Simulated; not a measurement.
# Magnetic order in a calculation of GdCd₃

GdCd₃ (space group P6₃/mmc, No. 194). Collinear spins, PBEsol+U. Red arrows stand for moments up, blue ones for moments down; the arrows' direction in space is only a way to draw them. Other atoms are drawn small. Thin lines mark a cell that repeats in the calculation.

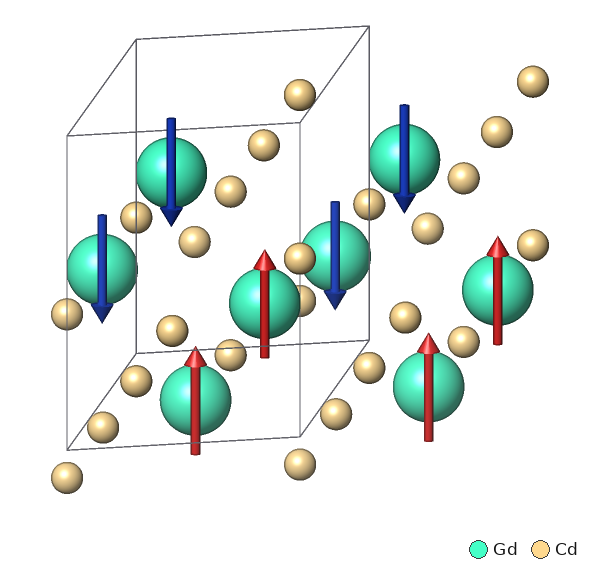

The Gd atoms carry 7.22 μB each, as the program attributes them to the atoms. Counted once each, as many moments point up as down, so the order is antiferromagnetic; the picture shows some atoms more than once. Seen from any one Gd atom, all six Gd at 4.57 Å are antiparallel; both Gd at 4.96 Å are parallel; all six Gd at 6.65 Å are parallel. One run doesn't tell whether another order has a lower energy.

Measured cost: 79 s on 4 threads of Arm Neoverse V2, shared host (SCF, PBEsol+U, spin-polarised, GdCd3, 8 atoms, k-mesh 8×8×10, cutoff 420 eV).
